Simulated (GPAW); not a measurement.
**Energy-loss spectra of GaN at finite momentum**

What would EELS show for GaN at finite q? The cell comes from an older database entry, whose edges can differ from later determinations, mostly by under a per cent.

Program: GPAW 26.7.0. Level of theory: DFT, PBE, plane-wave PAW (GPAW data sets), scalar-relativistic, RPA, finite momentum transfer. Results are calculated unless marked as measured.

The database entry behind the starting cell differs from later determinations by our own check (about 0.3 % short, ideal inner coordinate), so it need not match the best structure at ambient conditions.

## Step 1: Starting point

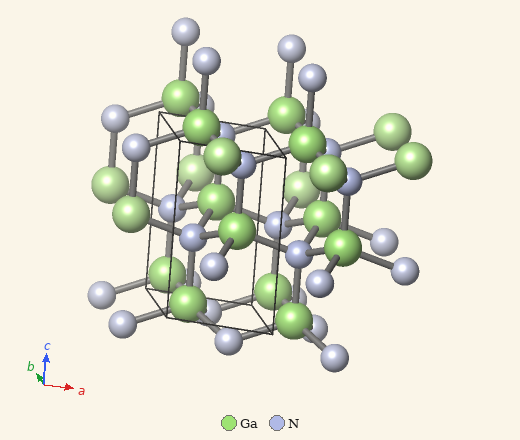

Start, viewed slightly off an axis; gallium green, nitrogen light blue. 2×2×1 cells are drawn. Some periodic images of atoms are drawn too.

As a file:

```
Ga N
1.0
     3.18000    0.00000    0.00000
    -1.59000    2.75396    0.00000
     0.00000    0.00000    5.16600
Ga N
2 2
Direct
  0.66667 0.33333 0.50000
  0.33333 0.66667 0.00000
  0.66667 0.33333 0.87500
  0.33333 0.66667 0.37500
```

## Step 2: Loss at finite momentum

The inverse dielectric function at finite momentum is what electrons and inelastic X-rays measure.

eels.py reads:

```python
import numpy as np
from gpaw.response.df import DielectricFunction

df = DielectricFunction('full.gpw', frequencies={'type': 'nonlinear', 'domega0': 0.03, 'omega2': 8},
                        ecut=50,
                        eta=0.15,
                        nbands=31,
                        txt='df.txt')
for i, q_c in enumerate([[0.0833333333, 0.0000000000, 0.0000000000], [0.1666666667, 0.0000000000, 0.0000000000], [0.2500000000, 0.0000000000, 0.0000000000], [0.3333333333, 0.0000000000, 0.0000000000], [0.4166666667, 0.0000000000, 0.0000000000]]):
    df.get_eels_spectrum(xc='RPA', q_c=np.array(q_c), filename=f'eels_{i}.csv')
```

Started as:

```bash
> OMP_NUM_THREADS=1 python eels.py
```

Numbers of over 12 decimals in the logs are rounded to 6 here.

What it wrote:

```text
Using integrator: PointIntegrator
NonLinearFrequencyDescriptor(from 0.000 to 46.548 eV, 456 points)
Nonperiodic BCs:  [False False False]
Using integrator: PointIntegrator
NonLinearFrequencyDescriptor(from 0.000 to 46.548 eV, 456 points)
Nonperiodic BCs:  [False False False]

Calculating chi0 body with:
    Ground state adapter containing:
    Number of spins: 1
    Number of kpoints: 864
    Number of irreducible kpoints: 100
    Number of completely occupied states: 8
    Number of partially occupied states: 8

    Linear response parametrization:
    q_c: [0.0833333333, 0.0, 0.0]
    Number of frequency points: 456
    Planewave cutoff: 50.0
    Number of bands: 31
    Number of planewaves: 35
    Broadening (eta): 0.15

Integrating chi0 body.

Symmetries of q_c:
    Direct symmetries (Uq -> q): 2
    Indirect symmetries (TUq -> q): 0
In total 2 allowed symmetries.

468 groups of equivalent kpoints. 45.833333% reduction.

Integral kind: spectral function
```

The job ended after 80 s (1 thread of Arm Neoverse V2, shared host; peak memory 0.23 GiB).

This step gave:

| Quantity | Value |
| --- | --- |
| centre of weight of the strongest loss peak in the window | 21.71 eV |

The loss function −Im 1/ε(q,E) has structure finer than the step of the table below, so its rows give means over 2 eV, whole bins alone (the curve runs from 0 to 26.4 eV). Peaks (eV: height): q = 0.19 Å⁻¹ 21.9: 2.98; q = 0.38 Å⁻¹ 22.4: 2.60; q = 0.57 Å⁻¹ 23.0: 2.28; q = 0.76 Å⁻¹ 23.2: 1.75; q = 0.95 Å⁻¹ 22.3: 1.42.

The momentum lies along (0.87, 0.50, 0.00); shown as far as the bands summed reach, 26 eV. The loss function −Im 1/ε(q,E) by energy loss; means over each step:

```csv
energy loss (eV),q = 0.19 Å⁻¹,q = 0.38 Å⁻¹,q = 0.57 Å⁻¹,q = 0.76 Å⁻¹,q = 0.95 Å⁻¹
2,0.0103,0.00381,0.00209,0.00158,0.00132
4,0.0386,0.0335,0.0194,0.00961,0.00567
6,0.0723,0.0655,0.0579,0.0493,0.0384
8,0.150,0.141,0.128,0.114,0.101
10,0.222,0.202,0.173,0.155,0.141
12,0.200,0.209,0.216,0.216,0.219
14,0.318,0.326,0.333,0.336,0.337
16,0.518,0.536,0.558,0.575,0.578
18,0.999,0.982,0.961,0.880,0.760
20,2.10,1.83,1.49,1.17,0.908
22,2.72,2.42,1.98,1.58,1.24
24,1.71,1.79,1.77,1.54,1.21
```

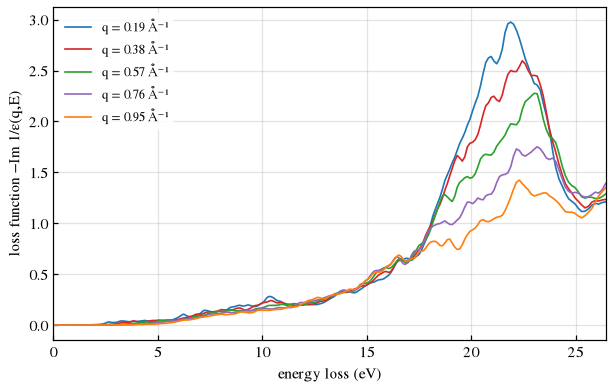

Loss function −Im 1/ε(q,E) against energy loss.

## Step 3: Summary of results

```json
{
  "centre of weight of the strongest loss peak in the window (loss at finite momentum, q = 0.19 per Å)": "21.7 eV"
}
```

In words: At q = 0.19 Å⁻¹ the loss function has distinct maxima near 21.9 eV. Heights and fine structure depend on the k-mesh and the broadening typed. The window ends at 26 eV, and stronger loss can lie above it. Excitons are missing, and the PBE gap sets the onset of loss too low as a rule.

[Machine, clock and banner lines and Python warnings are left out of the logs.]

[Logs are printed without paths, hosts, clocks, repeated set-up lines and the standing remarks that a program may print on its own settings, such as how far it seeks lower states.]

[Hosts, paths, dates, database ids (printed as entryN), source tags and the programs' standing remarks are cut or masked in the printed files.]
